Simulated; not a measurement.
**V_Sn (0) in a 72-atom cell of SnO2 (P4_2/mnm)**

One charge state (0) of a vacancy in SnO2 (P4_2/mnm), run in a cell of 72 host atoms with 1 Sn taken out.

Program: an electronic-structure code. Level of theory: plane-wave PAW DFT, PBEsol; relaxation and single points of a defect supercell. Results are calculated unless marked as measured.

## Step 1: The starting structure

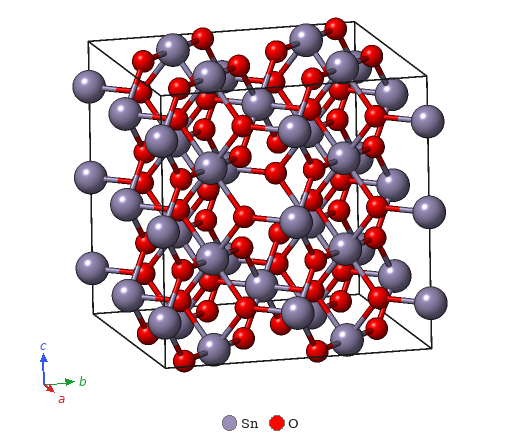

The starting structure, seen slightly off an axis (tin purple, oxygen red). Some periodic images of atoms are drawn too.

The cell holds 71 atoms: 23 Sn and 48 O. Cell: a = 9.537 Å, b = 9.538 Å, c = 9.634 Å, α = 90.0°, β = 90.0°, γ = 90.0°. It derives from SnO2 (space group P4_2/mnm). Nearest the centre at fractional (0.500, 0.500, 0.667): O18 at 2.07 Å, O68 at 2.07 Å, O47 at 2.07 Å, O28 at 2.07 Å, O53 at 2.07 Å, O34 at 2.07 Å, Sn62 at 3.21 Å, Sn56 at 3.21 Å.

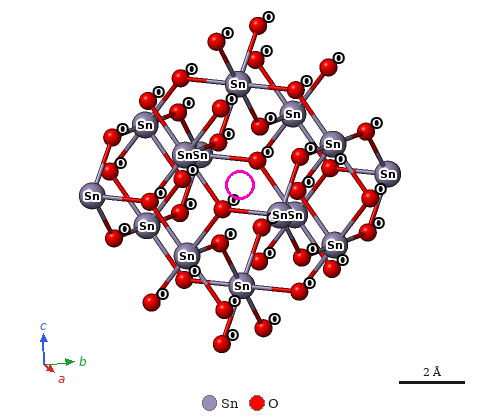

The atoms within 5 Å of the centre. A ring marks the centre wherever it is empty.

Known beforehand: the electronic dielectric constant, (4.60, 4.60, 4.91), and the static one, (13.48, 13.48, 10.41), from a response run on this crystal (DFPT, PBEsol) at that run's own cell.

The cell's shortest repeat is 9.5 Å.

The total moment is held at 2 μB.

## Step 2: Relaxation, PBEsol

Each atom starts 0.05 Å or so off its site in a random direction: a symmetric start keeps its symmetry, and would miss off-centre moves and Jahn–Teller distortions. Forces are taken at one point at (¼, ¼, ¼). The moment is locked at 2 μB to get this spin state; other moments, where tried, are runs of their own.

Contents of q0_M2.relax/input.yaml:

```yaml
crystal:
  lattice:
    - [9.53658641, 0.0, 0.0]
    - [0.0, 9.53787139, 0.0]
    - [0.0, 0.0, 9.63413874]
  atoms:
    - { symbol: Sn, position: [0.25, 0.25, 0.16666667] }
    - { symbol: Sn, position: [0.0, 0.0, 0.0] }
    - { symbol: O, position: [0.1531256, 0.15317046, 0.0] }
    - { symbol: O, position: [0.4031256, 0.09682954, 0.16666667] }
    - { symbol: O, position: [0.0968744, 0.40317046, 0.16666667] }
    - { symbol: O, position: [0.3468744, 0.34682954, 0.0] }
    - { symbol: Sn, position: [0.25, 0.25, 0.5] }
    - { symbol: Sn, position: [0.0, 0.0, 0.33333333] }
    - { symbol: O, position: [0.1531256, 0.15317046, 0.33333333] }
    - { symbol: O, position: [0.4031256, 0.09682954, 0.5] }
    - { symbol: O, position: [0.0968744, 0.40317046, 0.5] }
    - { symbol: O, position: [0.3468744, 0.34682954, 0.33333333] }
    - { symbol: Sn, position: [0.25, 0.25, 0.83333333] }
    - { symbol: Sn, position: [0.0, 0.0, 0.66666667] }
    - { symbol: O, position: [0.1531256, 0.15317046, 0.66666667] }
    - { symbol: O, position: [0.4031256, 0.09682954, 0.83333333] }
    - { symbol: O, position: [0.0968744, 0.40317046, 0.83333333] }
    - { symbol: O, position: [0.3468744, 0.34682954, 0.66666667] }
    - { symbol: Sn, position: [0.25, 0.75, 0.16666667] }
    - { symbol: Sn, position: [0.0, 0.5, 0.0] }
    - { symbol: O, position: [0.1531256, 0.65317046, 0.0] }
    - { symbol: O, position: [0.4031256, 0.59682954, 0.16666667] }
    - { symbol: O, position: [0.0968744, 0.90317046, 0.16666667] }
    - { symbol: O, position: [0.3468744, 0.84682954, 0.0] }
    - { symbol: Sn, position: [0.25, 0.75, 0.5] }
    - { symbol: Sn, position: [0.0, 0.5, 0.33333333] }
    - { symbol: O, position: [0.1531256, 0.65317046, 0.33333333] }
    - { symbol: O, position: [0.4031256, 0.59682954, 0.5] }
    - { symbol: O, position: [0.0968744, 0.90317046, 0.5] }
    - { symbol: O, position: [0.3468744, 0.84682954, 0.33333333] }
    - { symbol: Sn, position: [0.25, 0.75, 0.83333333] }
    - { symbol: Sn, position: [0.0, 0.5, 0.66666667] }
    - { symbol: O, position: [0.1531256, 0.65317046, 0.66666667] }
    - { symbol: O, position: [0.4031256, 0.59682954, 0.83333333] }
    - { symbol: O, position: [0.0968744, 0.90317046, 0.83333333] }
    - { symbol: O, position: [0.3468744, 0.84682954, 0.66666667] }
    - { symbol: Sn, position: [0.75, 0.25, 0.16666667] }
    - { symbol: Sn, position: [0.5, 0.0, 0.0] }
    - { symbol: O, position: [0.6531256, 0.15317046, 0.0] }
    - { symbol: O, position: [0.9031256, 0.09682954, 0.16666667] }
    - { symbol: O, position: [0.5968744, 0.40317046, 0.16666667] }
    - { symbol: O, position: [0.8468744, 0.34682954, 0.0] }
    - { symbol: Sn, position: [0.75, 0.25, 0.5] }
    - { symbol: Sn, position: [0.5, 0.0, 0.33333333] }
    - { symbol: O, position: [0.6531256, 0.15317046, 0.33333333] }
    - { symbol: O, position: [0.9031256, 0.09682954, 0.5] }
    - { symbol: O, position: [0.5968744, 0.40317046, 0.5] }
    - { symbol: O, position: [0.8468744, 0.34682954, 0.33333333] }
    - { symbol: Sn, position: [0.75, 0.25, 0.83333333] }
    - { symbol: Sn, position: [0.5, 0.0, 0.66666667] }
    - { symbol: O, position: [0.6531256, 0.15317046, 0.66666667] }
    - { symbol: O, position: [0.9031256, 0.09682954, 0.83333333] }
    - { symbol: O, position: [0.5968744, 0.40317046, 0.83333333] }
    - { symbol: O, position: [0.8468744, 0.34682954, 0.66666667] }
    - { symbol: Sn, position: [0.75, 0.75, 0.16666667] }
    - { symbol: Sn, position: [0.5, 0.5, 0.0] }
    - { symbol: O, position: [0.6531256, 0.65317046, 0.0] }
    - { symbol: O, position: [0.9031256, 0.59682954, 0.16666667] }
    - { symbol: O, position: [0.5968744, 0.90317046, 0.16666667] }
    - { symbol: O, position: [0.8468744, 0.84682954, 0.0] }
    - { symbol: Sn, position: [0.75, 0.75, 0.5] }
    - { symbol: Sn, position: [0.5, 0.5, 0.33333333] }
    - { symbol: O, position: [0.6531256, 0.65317046, 0.33333333] }
    - { symbol: O, position: [0.9031256, 0.59682954, 0.5] }
    - { symbol: O, position: [0.5968744, 0.90317046, 0.5] }
    - { symbol: O, position: [0.8468744, 0.84682954, 0.33333333] }
    - { symbol: Sn, position: [0.75, 0.75, 0.83333333] }
    - { symbol: O, position: [0.6531256, 0.65317046, 0.66666667] }
    - { symbol: O, position: [0.9031256, 0.59682954, 0.83333333] }
    - { symbol: O, position: [0.5968744, 0.90317046, 0.83333333] }
    - { symbol: O, position: [0.8468744, 0.84682954, 0.66666667] }
  host:
    repeats: [2, 2, 3]
    atoms:
      - { symbol: Sn, position: [0.5, 0.5, 0.5] }
      - { symbol: Sn, position: [0.0, 0.0, 0.0] }
      - { symbol: O, position: [0.3062512, 0.30634092, 0.0] }
      - { symbol: O, position: [0.8062512, 0.19365908, 0.5] }
      - { symbol: O, position: [0.1937488, 0.80634092, 0.5] }
      - { symbol: O, position: [0.6937488, 0.69365908, 0.0] }
basis:
  ecutwfc: 420
  xc_grid: 2
hamiltonian:
  xc: pbesol
  pseudopotentials: { kind: paw, paw: { folder: soft_1 }, xc_functional: pbe }
kpoints:
  mp_grid: { grid: [1, 1, 1], shift: [0.25, 0.25, 0.25] }
magnetization:
  spin_polarized: true
  initial_magnetization: 2
  spin_locking: { lock_magnetization: hard }
scf:
  occupations: { method: fixed }
  max_iter: 80
output:
  forces: true
  charged_corrections:
    epsilon: [4.6, 4.6, 4.91]
    static_epsilon: [13.48, 13.48, 10.41]
    defect_position: [0.5, 0.5, 0.666667]
relax:
  f_tol: 0.02
  max_steps: 80
  random_displacement: { amplitude: 0.05, seed: 5456 }
checkpoint:
  write: "../q0_M2.relax.run"
  compress: false
  write_wavefunctions: true
  write_every: 100000
```

Run with:

```sh
$ dft run input.yaml --threads 4 --pin off --max-ram 15073MiB --backend cpu --events-out ev --progress --plain --runs-dir out
```

Numbers of over 12 decimals in the logs are rounded to 6 here.

Log:

```text
[... repeated set-up lines and file paths are left out, and long positions are rounded to six places ...]
Engine: dft, aarch64-unknown-linux-gnu
Pseudopotentials: kind: paw
Pseudopotential: Sn, paw, valence charge 14, recommended cutoff 420 eV (normal), soft_1/Sn.paw
Pseudopotential: O, paw, valence charge 6, recommended cutoff 420 eV (normal), soft_1/O.paw
Functional definition: PBEsol
  exchange = pbesol_x
  correlation = pbesol_c
Crystal: 71 atoms, lattice volume = 876.309 Å³
Basis set: ecut = 420 eV, 17113 PW (Γ), exchange–correlation on 128×128×144 points (8 copies of the dense FFT grid, shifted against one another)
Bands: 377, of which v1, the nominal top of the filled ones, is band 305 counted from 1 (304 counted from 0)
Symmetry: 1 space group operations
k-points: 1
Non-local potential: Sn, projectors of the file, l = 0: 2, l = 1: 2, l = 2: 2, l = 3: 1
Non-local potential: O, projectors of the file, l = 0: 2, l = 1: 2, l = 2: 1
PAW form: soft (Blöchl's): semilocal exchange-correlation on the pseudo side does not see the compensation charge
PAW frozen core: Sn, regenerated for the run's functional, and the local potential with it (the file was generated under x = pbe(κ = 0.804, μ = 0.219515), c = pbe(β = 0.066725))
PAW frozen core: O, regenerated for the run's functional, and the local potential with it (the file was generated under x = pbe(κ = 0.804, μ = 0.219515), c = pbe(β = 0.066725))
PAW one-centre angular grid: Sn, 590 points (default); XC on 64 Gauss nodes
PAW one-centre angular grid: O, 110 points (default); XC on 64 Gauss nodes
Initial density: superposition of atomic densities (chi_scale 0.1, normalization cell, long waves kept (reshape's long-wave potential 0.48 eV rms))
Starting moments: Σ|m| = 2 μB on 71 of 71 sites
Initial wavefunctions: pseudopotential atomic-orbital guess
Functional: x = pbesol(κ = 0.804, μ = 0.123457), c = pbesol(β = 0.046)
SCF iter   1: F=—  HF=-163763.042597 eV  |F-HF|=—  |Δ(HF+E_count)|=         —  Δρ=4.35e-2 (↑3.59e-2 ↓4.35e-2)  dr2=5.25e1  dr2_m=6.68e-1  M=2.000 μB ∫|m|=2.105 μB  β_m=0.30  ethr=3.10e-3  ⟨swp⟩=4.0  Hψ=2428  notcnv=0  defer=138
preconditioner: auto → Resta (q_TF=auto, 2.568 Å⁻¹)  ε∞=3.5  [insulator: Δε(μ)=0.052 eV  Ē_g=19.504 eV  n_scr=250 (ndim 8)  ℏωp=31.0 eV  f_vac=0.004  ε∞_Penn≈3.5]
spin=Collinear: Resta preconditioning applied to the charge; magnetization (m = ρ↑ − ρ↓) channel mixes plain (no charge-response kernel on spin).
SCF iter   2: F=—  HF=-163758.023381 eV  |F-HF|=—  |Δ(HF+E_count)|=    5.02e0  Δρ=4.00e-2 (↑3.01e-2 ↓4.00e-2)  dr2=4.83e1  dr2_m=8.59e-1  M=2.000 μB ∫|m|=2.115 μB  β_m=0.34  ethr=3.10e-3  ⟨swp⟩=2.0  Hψ=945  notcnv=0  defer=139
SCF iter   3: F=—  HF=-163759.709221 eV  |F-HF|=—  |Δ(HF+E_count)|=    1.69e0  Δρ=4.04e-2 (↑2.62e-2 ↓4.04e-2)  dr2=4.59e1  dr2_m=9.33e-1  M=2.000 μB ∫|m|=2.163 μB  β_m=0.29  ethr=3.10e-3  ⟨swp⟩=3.0  Hψ=1207  notcnv=0  defer=138
SCF iter   4: F=—  HF=-163758.077659 eV  |F-HF|=—  |Δ(HF+E_count)|=    1.63e0  Δρ=4.05e-2 (↑2.36e-2 ↓4.05e-2)  dr2=4.79e1  dr2_m=1.09e0  M=2.000 μB ∫|m|=2.193 μB  β_m=0.24  ethr=3.10e-3  ⟨swp⟩=2.0  Hψ=864  notcnv=0  defer=139
SCF iter   5: F=—  HF=-163755.727703 eV  |F-HF|=—  |Δ(HF+E_count)|=    2.35e0  Δρ=2.70e-2 (↑1.58e-2 ↓2.70e-2)  dr2=2.03e1  dr2_m=5.93e-1  M=2.000 μB ∫|m|=2.381 μB  β_m=0.28  ethr=3.10e-3  ⟨swp⟩=2.0  Hψ=829  notcnv=0  defer=139
SCF iter   6: F=—  HF=-163755.561933 eV  |F-HF|=—  |Δ(HF+E_count)|=   1.66e-1  Δρ=3.20e-2 (↑2.01e-2 ↓3.20e-2)  dr2=3.61e1  dr2_m=6.54e-1  M=2.000 μB ∫|m|=2.197 μB  β_m=0.18  ethr=3.10e-3  ⟨swp⟩=2.0  Hψ=737  notcnv=0  defer=139
SCF iter   7: F=—  HF=-163755.225449 eV  |F-HF|=—  |Δ(HF+E_count)|=   3.36e-1  Δρ=3.17e-2 (↑2.03e-2 ↓3.17e-2)  dr2=3.51e1  dr2_m=5.76e-1  M=2.000 μB ∫|m|=2.190 μB  β_m=0.17  ethr=3.10e-3  ⟨swp⟩=3.0  Hψ=1013  notcnv=0  defer=139
SCF iter   8: F=—  HF=-163754.454562 eV  |F-HF|=—  |Δ(HF+E_count)|=   7.71e-1  Δρ=2.07e-2 (↑1.33e-2 ↓2.07e-2)  dr2=1.46e1  dr2_m=3.37e-1  M=2.000 μB ∫|m|=2.279 μB  β_m=0.58  ethr=3.10e-3  ⟨swp⟩=2.0  Hψ=631  notcnv=0  defer=138
SCF iter   9: F=—  HF=-163755.074863 eV  |F-HF|=—  |Δ(HF+E_count)|=   6.20e-1  Δρ=2.83e-2 (↑2.00e-2 ↓2.83e-2)  dr2=3.02e1  dr2_m=4.56e-1  M=2.000 μB ∫|m|=2.268 μB  β_m=0.38  ethr=2.40e-3  ⟨swp⟩=2.0  Hψ=730  notcnv=0  defer=138
SCF iter  10: F=—  HF=-163754.194753 eV  |F-HF|=—  |Δ(HF+E_count)|=   8.80e-1  Δρ=1.10e-2 (↑5.13e-3 ↓1.10e-2)  dr2=3.02e0  dr2_m=2.10e-1  M=2.000 μB ∫|m|=2.597 μB  β_m=0.37  ethr=2.40e-3  ⟨swp⟩=2.0  Hψ=724  notcnv=0  defer=137
SCF iter  11: F=—  HF=-163754.127962 eV  |F-HF|=—  |Δ(HF+E_count)|=   6.68e-2  Δρ=1.01e-2 (↑3.02e-3 ↓1.01e-2)  dr2=1.58e0  dr2_m=2.16e-1  M=2.000 μB ∫|m|=2.786 μB  β_m=0.21  ethr=4.96e-4  ⟨swp⟩=2.0  Hψ=723  notcnv=0  defer=137
SCF iter  12: F=—  HF=-163754.155814 eV  |F-HF|=—  |Δ(HF+E_count)|=   2.79e-2  Δρ=8.15e-3 (↑8.15e-3 ↓7.49e-3)  dr2=2.26e0  dr2_m=1.65e-1  M=2.000 μB ∫|m|=2.804 μB  β_m=0.25  ethr=2.60e-4  ⟨swp⟩=2.0  Hψ=629  notcnv=0  defer=140
SCF iter  13: F=—  HF=-163754.145536 eV  |F-HF|=—  |Δ(HF+E_count)|=   1.03e-2  Δρ=5.73e-3 (↑4.83e-3 ↓5.73e-3)  dr2=3.10e-1  dr2_m=1.57e-1  M=2.000 μB ∫|m|=3.098 μB  β_m=0.35  ethr=2.60e-4  ⟨swp⟩=2.0  Hψ=626  notcnv=0  defer=139
[...]
relax step   5: F+E_penalty+E_count = -163755.87862365 eV  Δ(F+E_penalty+E_count) = +1.833e-1 eV  max|allowed force component| = 4.991e-1 eV/Å  Δτ_max = 0.1601 Å  (18 SCF iters, dr2 threshold 1.81e-5 eV, rejected (line search))
relax step   6: F+E_penalty+E_count = -163756.10903297 eV  Δ(F+E_penalty+E_count) = -4.709e-2 eV  max|allowed force component| = 4.679e-2 eV/Å  Δτ_max = 0.0800 Å  (26 SCF iters, accepted)
relax step   7: F+E_penalty+E_count = -163756.10607506 eV  Δ(F+E_penalty+E_count) = +2.958e-3 eV  max|allowed force component| = 1.224e-1 eV/Å  Δτ_max = 0.0628 Å  (25 SCF iters, rejected (line search))
relax step   8: F+E_penalty+E_count = -163756.11298802 eV  Δ(F+E_penalty+E_count) = -3.955e-3 eV  max|allowed force component| = 3.919e-2 eV/Å  Δτ_max = 0.0305 Å  (21 SCF iters, accepted)
relax step   9: F+E_penalty+E_count = -163756.11385310 eV  Δ(F+E_penalty+E_count) = -8.651e-4 eV  max|allowed force component| = 4.928e-2 eV/Å  Δτ_max = 0.0160 Å  (21 SCF iters, accepted)
relax step  10: F+E_penalty+E_count = -163756.11537877 eV  Δ(F+E_penalty+E_count) = -1.526e-3 eV  max|allowed force component| = 5.258e-2 eV/Å  Δτ_max = 0.0451 Å  (19 SCF iters, dr2 threshold 1.70e-6 eV, accepted)
relax step  11: F+E_penalty+E_count = -163756.11055140 eV  Δ(F+E_penalty+E_count) = +4.827e-3 eV  max|allowed force component| = 1.209e-1 eV/Å  Δτ_max = 0.1125 Å  (20 SCF iters, dr2 threshold 2.76e-6 eV, rejected (line search))
relax step  12: F+E_penalty+E_count = -163756.11764474 eV  Δ(F+E_penalty+E_count) = -2.266e-3 eV  max|allowed force component| = 1.462e-2 eV/Å  Δτ_max = 0.0315 Å  (27 SCF iters, accepted)
[...]
relax step  13: F+E_penalty+E_count = -163756.11782718 eV  Δ(F+E_penalty+E_count) = -1.824e-4 eV  max|allowed force component| = 1.497e-2 eV/Å  Δτ_max = 0.0358 Å  (23 SCF iters, accepted)
NSCF: frozen V_eff on 1 k-points
the band table was solved once a step of the walk had ended and its energy, with any forces and stress, was formed, with the checks that follow a solve (3290 applications of the Hamiltonian). They found nothing against the state; [...]
SCF converged after 23 iterations
Stability checked in part: among states of this total moment the steps that led to this state did not find it unstable. No probe was made; neither looks for a lower state of another moment (fixed_total_moment; see scf.lower_state_search)
Magnetization: 2.0000 μB (306.0000 up, 304.0000 down)
Absolute magnetization: 3.7957 μB (∫|ρ↑−ρ↓|, with the PAW one-centre terms)
Spin contamination: 0.9407 ħ² per cell (⟨S²⟩ above its minimum at these occupations)
Per-site moments (μB) at R_I (Å): [(-0.000172951, 0.851769), (-9.725606218884403e-5, 0.850900), (0.00178536, 0.852089), [... 68 left out ...]
Free energy (F): -163756.117827 eV
Harris-Foulkes:  -163756.117827 eV  (|F-HF|=2.21e-9)
Internal energy: -163756.117827 eV  (E = F + TS)
E sigma→0 (E₀):  -163756.117827 eV
Fermi energy:    8.385523 (↑ 8.320189, ↓ 8.385523) eV
--- Per-component energies (eV) ---
  E_band       = -1816.896765
  E_kinetic    = 11991.218091
  E_local      = -39180.939375  (includes V_loc(G=0)·N_el)
  E_nonlocal   = 5926.321331
  E_hartree    = 17637.967483
  E_xc         = -6229.791565
  E_vxc        = -6171.763892  (∫ρ·V_xc dr)
  E_paw        = -106444.808505  (= ΣΔE_a)
  E_vpaw       = -9657.714730  (= ΣTr[D̂ρ^β])
  E_aug_tail   = 0.046136  (compensation charges beyond the density's cutoff)
  E_ewald      = -47464.376553
  E_core_change = 8.245129  (= ΣΔE_core)
  E_smearing   = -0.000000  (= −TS)
  E_closure    = 0.000000  (closes the sum)
  Σ components = -163756.117827   (vs F -163756.117827, Δ=0.00e0)
--- Forces (eV/Å), atoms counted from 1 ---
  atom   1  Sn    -0.00650394    -0.00074058     0.00279943
  atom   2  Sn     0.00057958     0.00074171     0.00427545
  [... 15 atoms left out ...]
  atom  18  O     -0.01274279     0.00737335     0.00517188
  [... 9 atoms left out ...]
  atom  28  O      0.00209643     0.01156164    -0.00140155
  [... 5 atoms left out ...]
  atom  34  O     -0.00774534    -0.00288544    -0.00657828
  [... 1 atom left out ...]
  atom  36  O     -0.00003652    -0.00275050     0.00106677
  [... 10 atoms left out ...]
  atom  47  O      0.00374176    -0.01089123     0.00068227
  [... 3 atoms left out ...]
  atom  51  O      0.00199005    -0.00014350     0.00379466
  [... 1 atom left out ...]
  atom  53  O      0.00487211     0.00379171     0.00244495
  [... 2 atoms left out ...]
  atom  56  Sn     0.00203899    -0.00075850     0.00945060
  [... 5 atoms left out ...]
  atom  62  Sn     0.01211868    -0.01437881     0.00659020
  [... 5 atoms left out ...]
  atom  68  O      0.00635038     0.00251821    -0.00221617
  [... 3 atoms left out ...]
  max |Σ_I F_I| component: 2.51e-5 eV/Å
--- Band table (eV) ---
  k-point 0 ↑: bands = ["-12.3604", "-12.3491", "-12.2794", "-12.2678", [... 369 left out ...] "19.3731", "19.4301", "19.4700", "19.5328"]
  k-point 0 ↓: bands = ["-12.3601", "-12.3434", "-12.2674", "-12.2593", [... 369 left out ...] "19.3898", "19.4517", "19.4812", "19.5426"]
--- Relaxed structure (13 steps of the walk, 10 accepted, 0 SCFs on fresh bases) ---
  F+E_penalty+E_count = -163756.11782718 eV   max|allowed force component| = 1.497e-2 eV/Å
  atoms:
    - { symbol: Sn, position: [0.249442, 0.249320, 0.166235] }
    - { symbol: Sn, position: [0.000143, 0.000524, 6.337557527812926e-5] }
    [... 15 atoms left out ...]
    - { symbol: O, position: [0.353877, 0.339911, 0.664317] }
    [... 9 atoms left out ...]
    - { symbol: O, position: [0.399477, 0.595801, 0.495222] }
    [... 5 atoms left out ...]
    - { symbol: O, position: [0.404039, 0.603218, 0.840625] }
    [... 1 atom left out ...]
    - { symbol: O, position: [0.342376, 0.848770, 0.666408] }
    [... 10 atoms left out ...]
    - { symbol: O, position: [0.623360, 0.413161, 0.481855] }
    [... 3 atoms left out ...]
    - { symbol: O, position: [0.650329, 0.152221, 0.666769] }
    [... 1 atom left out ...]
    - { symbol: O, position: [0.611568, 0.407229, 0.844477] }
    [... 2 atoms left out ...]
    - { symbol: Sn, position: [0.498972, 0.501136, -0.003487] }
    [... 5 atoms left out ...]
    - { symbol: Sn, position: [0.496858, 0.501818, 0.334699] }
    [... 5 atoms left out ...]
    - { symbol: O, position: [0.653438, 0.651861, 0.668177] }
    [... 3 atoms left out ...]
```

Wall time 13 min (4 threads of Arm Neoverse V2, shared host); peak memory 3.6 GiB; 53 min of CPU time.

[end of part 1 of 2]

[Logs are printed without paths, hosts, clocks, repeated set-up lines and the standing remarks that a program may print on its own settings, such as how far it seeks lower states.]

[Hosts, paths, dates, database ids (printed as entryN), source tags and the programs' standing remarks are cut or masked in the printed files.]

[A defect's name tells the site on which it was built; relaxed atoms can leave that site.]

[For some hosts the program warned that the k-mesh of the response run may be too coarse for force constants and the static dielectric constant; such warnings are not shown here.]
